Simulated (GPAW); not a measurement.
# The band structure of SnBr₂

SnBr₂ (space group P3̄m1, No. 164), with a = 4.330 Å and c = 6.560 Å. The plot shows bands calculated in GPAW with the LDA functional (a plane-wave cutoff of 450 eV). Dots are the computed points. Zero is the top of the valence band.

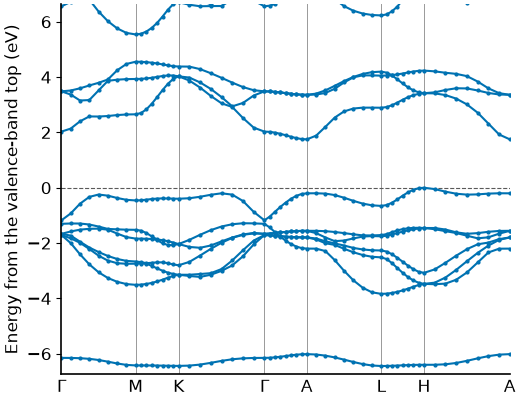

**Where on the path does the valence band peak?** At H.

**Where is the bottom of the conduction band?** At A.

**Is the gap on this path direct, and how large is it?** Indirect, 1.75 eV; the smallest vertical gap is 1.95 eV.

LDA as a rule gives too small a gap, so the measured one is probably larger. No spin–orbit coupling is included, which for Sn changes the bands noticeably. The structure is taken as given: this run doesn't tell whether it is the form that the compound takes at room conditions.

Wall times in the study that this comes from, which may hold more runs than are used here (GPAW, LDA, SnBr2, 3 atoms, cutoff 450 eV), all on 4 MPI ranks of Arm Neoverse V2, shared host:

| run | k-mesh | wall time |
| --- | --- | --- |
| SCF | 6×6×4 | 7.5 s |
| bands | – | 15 s |

Each time is that of one step. Some steps read the files of earlier runs, which need not all be listed here.
